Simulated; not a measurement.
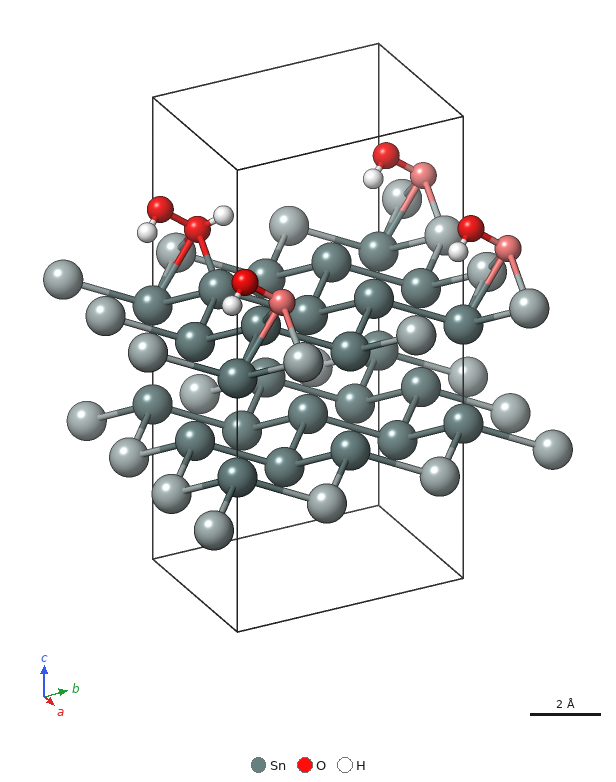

*The input geometry (ball-and-stick view of the cell of the calculation, with the vacuum cut short, seen slightly off an axis; neighbours outside the cell are drawn fainter). An atom can appear more than once, as a periodic image.*

Run report: Sn8HO, geometry relaxation (part 1 of 4)

- system: Sn8HO (slab, 20 atoms in the cell)
- method: DFT PBE+D3(BJ), scalar-relativistic, plane waves, PAW, no spin polarisation

The structure derives from an entry of the Crystallography Open Database. The input holds or restrains some coordinates. Forces given for the steps count only the free coordinates. It belongs to a series of runs on one base structure; here: 1 H2O2 a cell, flat, over a bridge Sn-Sn site.

## The input
```yaml
crystal:
  lattice:
    - [9.2964173513, 0.0, 0.0]
    - [-4.6482086756, 8.0509335904, 0.0]
    - [0.0, 0.0, 23.4212581139]
  atoms:
    - { symbol: Sn, position: [0.6666666667, 0.3333333333, 0.341570037] }
    - { symbol: Sn, position: [0.6666666667, 0.8333333333, 0.341570037] }
    - { symbol: Sn, position: [0.1666666667, 0.3333333333, 0.341570037] }
    - { symbol: Sn, position: [0.1666666667, 0.8333333333, 0.341570037] }
    - { symbol: Sn, position: [0.5, 0.5, 0.3820807396] }
    - { symbol: Sn, position: [0.5, 0.0, 0.3820807396] }
    - { symbol: Sn, position: [0.0, 0.5, 0.3820807396] }
    - { symbol: Sn, position: [0.0, 0.0, 0.3820807396] }
    - { symbol: Sn, position: [0.0, 0.5, 0.5080279713] }
    - { symbol: Sn, position: [0.0, 0.0, 0.5080279713] }
    - { symbol: Sn, position: [0.5, 0.5, 0.5080279713] }
    - { symbol: Sn, position: [0.5, 0.0, 0.5080279713] }
    - { symbol: Sn, position: [0.8333333333, 0.6666666667, 0.5480945368] }
    - { symbol: Sn, position: [0.8333333333, 0.1666666667, 0.5480945368] }
    - { symbol: Sn, position: [0.3333333333, 0.6666666667, 0.5480945368] }
    - { symbol: Sn, position: [0.3333333333, 0.1666666667, 0.5480945368] }
    - { symbol: O, position: [0.0193337457, 0.0265443863, 0.6299517962] }
    - { symbol: O, position: [0.0833333333, 0.1666666667, 0.6010378926] }
    - { symbol: H, position: [0.0530315592, -0.0437288828, 0.6084670409] }
    - { symbol: H, position: [0.1846854123, 0.2445077081, 0.6225226479] }
basis:
  ecutwfc: 420
kpoints:
  mp_grid: { grid: [3, 3, 1] }
hamiltonian:
  xc: pbe
  dispersion: d3bj
scf:
  occupations: { method: gaussian, width: 0.1 }
output:
  forces: true
  eigenvalues: true
  write_density: true
  write_potential: true
  elf: true
  volumetric_format: npy
relax:
  adjacent_minimum: "off"
  f_tol: 0.04
  max_steps: 100
  constraints: [{ sites: [0, 1, 2, 3, 4, 5, 6, 7] }]
efield:
  axis: 3
  dipole_correction: true
  ramp_width: 0.04
```

Machine: 4 threads of Intel Xeon (Sapphire Rapids), 32 GiB of memory available, shared host.

Launched with:
```bash
dft run input.yaml --threads 4 --pin off --max-ram 10240MiB --backend cpu --events-out ev --progress --plain --runs-dir out
```

## Output
```
Engine: dft, x86_64-unknown-linux-gnu
Pseudopotentials: kind: paw
Pseudopotential: Sn, paw, valence charge 14, recommended cutoff 420 eV (normal), Sn.paw
Pseudopotential: O, paw, valence charge 6, recommended cutoff 420 eV (normal), O.paw
Pseudopotential: H, paw, valence charge 1, recommended cutoff 420 eV (normal), H.paw
Functional definition: PBE
  parameter kappa = 0.804
  parameter beta = 0.06672455060314922
  exchange = pbe_x(kappa = kappa, mu = beta*pi^2/3)
  correlation = pbe_c(beta = beta)
Crystal: 20 atoms, lattice volume = 1752.960 Å³
Basis set: ecut = 420 eV, 34255 PW (Γ), exchange–correlation on 128×128×320 points (8 copies of the dense FFT grid, shifted against one another)
Bands: 143, of which v1, the nominal top of the filled ones, is band 119 counted from 1 (118 counted from 0)
Symmetry: 1 space group operations
Space group: P1 (ITA 1), of the structure as read, at distance tolerance 1.2e-4 Å
k-points: 5 of 9 (time reversal used)
Non-local potential: Sn, projectors of the file, l = 0: 2, l = 1: 2, l = 2: 2, l = 3: 2
Non-local potential: O, projectors of the file, l = 0: 2, l = 1: 2, l = 2: 1
Non-local potential: H, projectors of the file, l = 0: 2, l = 1: 1
PAW form: soft (Blöchl's): semilocal exchange-correlation on the pseudo side does not see the compensation charge
PAW one-centre angular grid: Sn, 590 points (default); XC on 64 Gauss nodes
PAW one-centre angular grid: O, 110 points (default); XC on 64 Gauss nodes
PAW one-centre angular grid: H, 110 points (default); XC on 64 Gauss nodes
Initial density: superposition of atomic densities (neutral atoms: chi_scale 0, normalization atom), corrected by the library's trained network
Initial wavefunctions: pseudopotential atomic-orbital guess
Functional: x = pbe(κ = 0.804, μ = 0.2195149727645171), c = pbe(β = 0.06672455060314922)
SCF iter   1: F=—  HF=-97547.688216 eV  |F-HF|=—  |Δ(HF+E_count)|=         —  Δρ=2.92e-3  dr2=1.35e0  ethr=1.77e-3  p=0.138 e·Å  D=1.43e-2 V/Å  ΔV_dip=-0.33 eV  dr2_dipole=4.85e-1  V_vac-E_F(+/−)=4.13/4.46 eV  ⟨swp⟩=8.0  Hψ=3409  notcnv=0  defer=11
efield: sawtooth ramp at fractional position 0.9658 (placed from the atoms, in the widest stretch of the axis that holds none; the zero of the levels goes with the place), width 0.0400; the density the first Hamiltonian is built on has a dipole p = 0.138 e·Å; the dipole correction subtracts the counter field D = 1.43e-2 V/Å, which shifts the + side's vacuum level by -0.33 eV against the − side's; the planar-averaged density in the ramp window peaks in size at 1.6e-5 e/Å³
preconditioner: auto → LDOS  [metal: Δε(μ)=0.049 eV  Ē_g=18.506 eV  σ=0.100 eV  W_gap=0.27  n_scr=212 (ndim 8)  ℏωp=13.6 eV  f_vac=0.621  D(μ)=4.93/eV (n_scr^D=4)  β→1.0]
SCF iter   2: F=—  HF=-97547.887282 eV  |F-HF|=—  |Δ(HF+E_count)|=   1.99e-1  Δρ=4.29e-3  dr2=4.09e0  ethr=5.68e-4  p=-0.199 e·Å  D=-2.05e-2 V/Å  ΔV_dip=0.48 eV  dr2_dipole=1.68e0  V_vac-E_F(+/−)=4.43/3.95 eV  ⟨swp⟩=3.2  Hψ=1092  notcnv=0  defer=73  recentre
SCF iter   3: F=—  HF=-97547.613098 eV  |F-HF|=—  |Δ(HF+E_count)|=   2.74e-1  Δρ=1.02e-3  dr2=1.21e-1  ethr=5.68e-4  p=0.072 e·Å  D=7.47e-3 V/Å  ΔV_dip=-0.17 eV  dr2_dipole=3.73e-2  V_vac-E_F(+/−)=4.15/4.33 eV  ⟨swp⟩=2.6  Hψ=891  notcnv=0  defer=44
SCF iter   4: F=—  HF=-97547.612908 eV  |F-HF|=—  |Δ(HF+E_count)|=   1.90e-4  Δρ=3.38e-4  dr2=3.16e-3  ethr=5.09e-5  p=0.064 e·Å  D=6.57e-3 V/Å  ΔV_dip=-0.15 eV  dr2_dipole=2.54e-4  V_vac-E_F(+/−)=4.11/4.27 eV  ⟨swp⟩=2.0  Hψ=831  notcnv=0  defer=44
SCF iter   5: F=—  HF=-97547.612489 eV  |F-HF|=—  |Δ(HF+E_count)|=   4.19e-4  Δρ=1.03e-4  dr2=2.06e-4  ethr=1.33e-6  p=0.061 e·Å  D=6.25e-3 V/Å  ΔV_dip=-0.15 eV  dr2_dipole=4.70e-6  V_vac-E_F(+/−)=4.11/4.26 eV  ⟨swp⟩=2.0  Hψ=1311  notcnv=0  defer=67
SCF iter   6: F=-97547.612549 eV  HF=-97547.612543 eV  |F-HF|=6.55e-6  |Δ(HF+E_count)|=   5.34e-5  Δρ=3.43e-5  dr2=2.12e-5  ethr=1.68e-8  p=0.061 e·Å  D=6.33e-3 V/Å  ΔV_dip=-0.15 eV  dr2_dipole=6.30e-11  V_vac-E_F(+/−)=4.11/4.26 eV  ⟨swp⟩=28.4  Hψ=7995  notcnv=0
SCF 1 converged in 6 iterations: F = -97547.612549 eV  dr2 = 2.12e-5
  greatest PAW one-centre occupation: 0.991 electrons in one spin orbital (limit 2), on the Sn atom at site 13 (counted from 0), in its partial waves of l = 2
relax step   1: F+E_penalty+E_count = -97547.61254933 eV  Δ(F+E_penalty+E_count) = +0.000e0 eV  max|allowed force component| = 4.837e0 eV/Å  Δτ_max = 0.0000 Å  (6 SCF iters, dr2 threshold 4.00e-5 eV, accepted)
Initial density: handed on by an earlier stage of this run
Initial wavefunctions: those handed on with the density
iter 1 solved again at ethr=2.08e-4 eV; its pass at ethr=3.10e-3 eV (dr2=4.96e-1 eV) is discarded
SCF iter   1: F=—  HF=-97548.483259 eV  |F-HF|=—  |Δ(HF+E_count)|=         —  Δρ=1.05e-2  dr2=4.97e-1  ethr=2.08e-4  p=0.061 e·Å  D=6.33e-3 V/Å  ΔV_dip=-0.15 eV  dr2_dipole=8.68e-3  V_vac-E_F(+/−)=4.12/4.26 eV  ⟨swp⟩=1.0  Hψ=2897  notcnv=0  defer=73
efield: sawtooth ramp at fractional position 0.9658 (handed on by an earlier solve), width 0.0400; the density the first Hamiltonian is built on has a dipole p = 0.061 e·Å; the dipole correction subtracts the counter field D = 6.33e-3 V/Å, which shifts the + side's vacuum level by -0.15 eV against the − side's; the planar-averaged density in the ramp window peaks in size at 2.4e-7 e/Å³
preconditioner: auto → LDOS  [insulator: Δε(μ)=0.170 eV  Ē_g=18.462 eV  σ=0.100 eV  W_gap=0.76  n_scr=212 (ndim 8)  ℏωp=13.6 eV  f_vac=0.621  D(μ)=3.10/eV (n_scr^D=4)  ε∞_Penn≈1.5  β→1.0]
SCF iter   2: F=—  HF=-97548.511382 eV  |F-HF|=—  |Δ(HF+E_count)|=   2.81e-2  Δρ=4.96e-3  dr2=3.36e-1  ethr=2.08e-4  p=-0.038 e·Å  D=-3.91e-3 V/Å  ΔV_dip=0.09 eV  dr2_dipole=8.12e-3  V_vac-E_F(+/−)=4.33/4.23 eV  ⟨swp⟩=3.0  Hψ=1407  notcnv=0  defer=73
SCF iter   3: F=—  HF=-97548.461793 eV  |F-HF|=—  |Δ(HF+E_count)|=   4.96e-2  Δρ=3.13e-3  dr2=1.41e-1  ethr=1.41e-4  p=-0.017 e·Å  D=-1.77e-3 V/Å  ΔV_dip=0.04 eV  dr2_dipole=2.08e-4  V_vac-E_F(+/−)=4.31/4.27 eV  ⟨swp⟩=3.0  Hψ=1568  notcnv=0  defer=73
SCF iter   4: F=—  HF=-97548.429295 eV  |F-HF|=—  |Δ(HF+E_count)|=   3.25e-2  Δρ=7.43e-4  dr2=8.62e-3  ethr=5.93e-5  p=-0.002 e·Å  D=-2.50e-4 V/Å  ΔV_dip=0.01 eV  dr2_dipole=1.69e-4  V_vac-E_F(+/−)=4.27/4.26 eV  ⟨swp⟩=2.0  Hψ=1207  notcnv=0  defer=73
SCF iter   5: F=—  HF=-97548.427536 eV  |F-HF|=—  |Δ(HF+E_count)|=   1.76e-3  Δρ=1.76e-4  dr2=4.22e-4  ethr=3.62e-6  p=-0.005 e·Å  D=-4.69e-4 V/Å  ΔV_dip=0.01 eV  dr2_dipole=8.09e-6  V_vac-E_F(+/−)=4.27/4.26 eV  ⟨swp⟩=2.4  Hψ=1399  notcnv=0  defer=73
SCF iter   6: F=-97548.427469 eV  HF=-97548.427467 eV  |F-HF|=2.45e-6  |Δ(HF+E_count)|=   6.90e-5  Δρ=2.88e-5  dr2=1.10e-5  ethr=4.20e-8  p=-0.004 e·Å  D=-4.04e-4 V/Å  ΔV_dip=0.01 eV  dr2_dipole=6.43e-8  V_vac-E_F(+/−)=4.27/4.26 eV  ⟨swp⟩=23.6  Hψ=8341  notcnv=0
SCF 2 converged in 6 iterations: F = -97548.427469 eV  dr2 = 1.10e-5
[... from here on the iterations of each SCF are left out, up to the last one ...]
relax step   2: F+E_penalty+E_count = -97548.42746926 eV  Δ(F+E_penalty+E_count) = -8.149e-1 eV  max|allowed force component| = 2.214e0 eV/Å  Δτ_max = 0.1946 Å  (6 SCF iters, dr2 threshold 1.00e-4 eV, accepted)
[... from here on the SCF iterations and repeated set-up lines of each step are left out, up to the last step ...]
SCF 3 converged in 7 iterations: F = -97548.753694 eV  dr2 = 1.02e-6
relax step   3: F+E_penalty+E_count = -97548.75369390 eV  Δ(F+E_penalty+E_count) = -3.262e-1 eV  max|allowed force component| = 1.055e0 eV/Å  Δτ_max = 0.1949 Å  (7 SCF iters, dr2 threshold 1.00e-4 eV, accepted)
SCF 4 converged in 7 iterations: F = -97548.925830 eV  dr2 = 1.12e-6
relax step   4: F+E_penalty+E_count = -97548.92583018 eV  Δ(F+E_penalty+E_count) = -1.721e-1 eV  max|allowed force component| = 7.195e-1 eV/Å  Δτ_max = 0.2000 Å  (7 SCF iters, dr2 threshold 1.00e-4 eV, accepted)
SCF 5 converged in 7 iterations: F = -97549.041242 eV  dr2 = 1.36e-6
relax step   5: F+E_penalty+E_count = -97549.04124162 eV  Δ(F+E_penalty+E_count) = -1.154e-1 eV  max|allowed force component| = 3.307e-1 eV/Å  Δτ_max = 0.1949 Å  (7 SCF iters, dr2 threshold 1.00e-4 eV, accepted)
SCF 6 converged in 6 iterations: F = -97549.113981 eV  dr2 = 6.78e-6
relax step   6: F+E_penalty+E_count = -97549.11398135 eV  Δ(F+E_penalty+E_count) = -7.274e-2 eV  max|allowed force component| = 1.852e-1 eV/Å  Δτ_max = 0.2000 Å  (6 SCF iters, dr2 threshold 2.31e-5 eV, accepted)
SCF 7 converged in 7 iterations: F = -97549.157697 eV  dr2 = 3.97e-7
relax step   7: F+E_penalty+E_count = -97549.15769654 eV  Δ(F+E_penalty+E_count) = -4.372e-2 eV  max|allowed force component| = 1.856e-1 eV/Å  Δτ_max = 0.2000 Å  (7 SCF iters, dr2 threshold 7.24e-6 eV, accepted)
SCF 8 converged in 7 iterations: F = -97549.185427 eV  dr2 = 9.95e-7
relax step   8: F+E_penalty+E_count = -97549.18542674 eV  Δ(F+E_penalty+E_count) = -2.773e-2 eV  max|allowed force component| = 1.025e-1 eV/Å  Δτ_max = 0.2000 Å  (7 SCF iters, dr2 threshold 1.08e-5 eV, accepted)
SCF 9 converged in 7 iterations: F = -97549.169040 eV  dr2 = 6.54e-7
relax step   9: F+E_penalty+E_count = -97549.16904046 eV  Δ(F+E_penalty+E_count) = +1.639e-2 eV  max|allowed force component| = 6.107e-1 eV/Å  Δτ_max = 0.1481 Å  (7 SCF iters, dr2 threshold 3.20e-6 eV, rejected (line search))
SCF 10 converged in 8 iterations: F = -97549.192901 eV  dr2 = 1.66e-8
relax step  10: F+E_penalty+E_count = -97549.19290078 eV  Δ(F+E_penalty+E_count) = -7.474e-3 eV  max|allowed force component| = 9.421e-2 eV/Å  Δτ_max = 0.0724 Å  (8 SCF iters, accepted)
SCF 11 converged in 7 iterations: F = -97549.201516 eV  dr2 = 2.06e-7
relax step  11: F+E_penalty+E_count = -97549.20151563 eV  Δ(F+E_penalty+E_count) = -8.615e-3 eV  max|allowed force component| = 1.052e-1 eV/Å  Δτ_max = 0.0995 Å  (7 SCF iters, dr2 threshold 2.71e-6 eV, accepted)
SCF 12 converged in 7 iterations: F = -97549.218813 eV  dr2 = 9.46e-7
relax step  12: F+E_penalty+E_count = -97549.21881296 eV  Δ(F+E_penalty+E_count) = -1.730e-2 eV  max|allowed force component| = 1.369e-1 eV/Å  Δτ_max = 0.1463 Å  (7 SCF iters, dr2 threshold 9.35e-6 eV, accepted)
SCF 13 converged in 6 iterations: F = -97549.249472 eV  dr2 = 1.51e-5
relax step  13: F+E_penalty+E_count = -97549.24947215 eV  Δ(F+E_penalty+E_count) = -3.066e-2 eV  max|allowed force component| = 1.792e-1 eV/Å  Δτ_max = 0.1951 Å  (6 SCF iters, dr2 threshold 1.88e-5 eV, accepted)
SCF 14 converged in 7 iterations: F = -97549.301899 eV  dr2 = 2.38e-6
relax step  14: F+E_penalty+E_count = -97549.30189879 eV  Δ(F+E_penalty+E_count) = -5.243e-2 eV  max|allowed force component| = 3.244e-1 eV/Å  Δτ_max = 0.1912 Å  (7 SCF iters, dr2 threshold 3.21e-5 eV, accepted)
SCF 15 converged in 6 iterations: F = -97549.362720 eV  dr2 = 1.74e-5
relax step  15: F+E_penalty+E_count = -97549.36271967 eV  Δ(F+E_penalty+E_count) = -6.082e-2 eV  max|allowed force component| = 2.940e-1 eV/Å  Δτ_max = 0.1947 Å  (6 SCF iters, dr2 threshold 1.00e-4 eV, accepted)
SCF 16 converged in 7 iterations: F = -97549.442693 eV  dr2 = 8.14e-7
relax step  16: F+E_penalty+E_count = -97549.44269279 eV  Δ(F+E_penalty+E_count) = -7.997e-2 eV  max|allowed force component| = 3.632e-1 eV/Å  Δτ_max = 0.1965 Å  (7 SCF iters, dr2 threshold 7.10e-5 eV, accepted)
SCF 17 converged in 6 iterations: F = -97549.534364 eV  dr2 = 4.16e-6
relax step  17: F+E_penalty+E_count = -97549.53436354 eV  Δ(F+E_penalty+E_count) = -9.167e-2 eV  max|allowed force component| = 3.161e-1 eV/Å  Δτ_max = 0.1960 Å  (6 SCF iters, dr2 threshold 1.00e-4 eV, accepted)
SCF 18 converged in 6 iterations: F = -97549.626091 eV  dr2 = 7.26e-6
relax step  18: F+E_penalty+E_count = -97549.62609114 eV  Δ(F+E_penalty+E_count) = -9.173e-2 eV  max|allowed force component| = 2.056e-1 eV/Å  Δτ_max = 0.1941 Å  (6 SCF iters, dr2 threshold 7.57e-5 eV, accepted)
SCF 19 converged in 6 iterations: F = -97549.722112 eV  dr2 = 5.32e-6
relax step  19: F+E_penalty+E_count = -97549.72211156 eV  Δ(F+E_penalty+E_count) = -9.602e-2 eV  max|allowed force component| = 1.162e-1 eV/Å  Δτ_max = 0.1948 Å  (6 SCF iters, dr2 threshold 1.79e-5 eV, accepted)
SCF 20 converged in 6 iterations: F = -97549.812718 eV  dr2 = 4.06e-6
relax step  20: F+E_penalty+E_count = -97549.81271772 eV  Δ(F+E_penalty+E_count) = -9.061e-2 eV  max|allowed force component| = 1.265e-1 eV/Å  Δτ_max = 0.1949 Å  (6 SCF iters, dr2 threshold 4.31e-6 eV, accepted)
SCF 21 converged in 7 iterations: F = -97549.897884 eV  dr2 = 2.93e-7
relax step  21: F+E_penalty+E_count = -97549.89788358 eV  Δ(F+E_penalty+E_count) = -8.517e-2 eV  max|allowed force component| = 1.307e-1 eV/Å  Δτ_max = 0.1949 Å  (7 SCF iters, dr2 threshold 5.11e-6 eV, accepted)
SCF 22 converged in 6 iterations: F = -97549.965656 eV  dr2 = 3.86e-6
relax step  22: F+E_penalty+E_count = -97549.96565600 eV  Δ(F+E_penalty+E_count) = -6.777e-2 eV  max|allowed force component| = 9.659e-2 eV/Å  Δτ_max = 0.1948 Å  (6 SCF iters, dr2 threshold 1.71e-5 eV, accepted)
SCF 23 converged in 7 iterations: F = -97550.017319 eV  dr2 = 6.26e-7
relax step  23: F+E_penalty+E_count = -97550.01731920 eV  Δ(F+E_penalty+E_count) = -5.166e-2 eV  max|allowed force component| = 1.528e-1 eV/Å  Δτ_max = 0.1950 Å  (7 SCF iters, dr2 threshold 5.10e-6 eV, accepted)
SCF 24 converged in 7 iterations: F = -97550.058166 eV  dr2 = 3.27e-6
relax step  24: F+E_penalty+E_count = -97550.05816603 eV  Δ(F+E_penalty+E_count) = -4.085e-2 eV  max|allowed force component| = 1.210e-1 eV/Å  Δτ_max = 0.1915 Å  (7 SCF iters, dr2 threshold 1.28e-5 eV, accepted)
SCF 25 converged in 8 iterations: F = -97550.087794 eV  dr2 = 1.06e-6
```

The PBE+D3(BJ) relaxation behind this (20 atoms in its input) took 29 min (wall time) on 4 threads of Intel Xeon Platinum 8488C (Sapphire Rapids). The machine was shared, and the program was a development build.
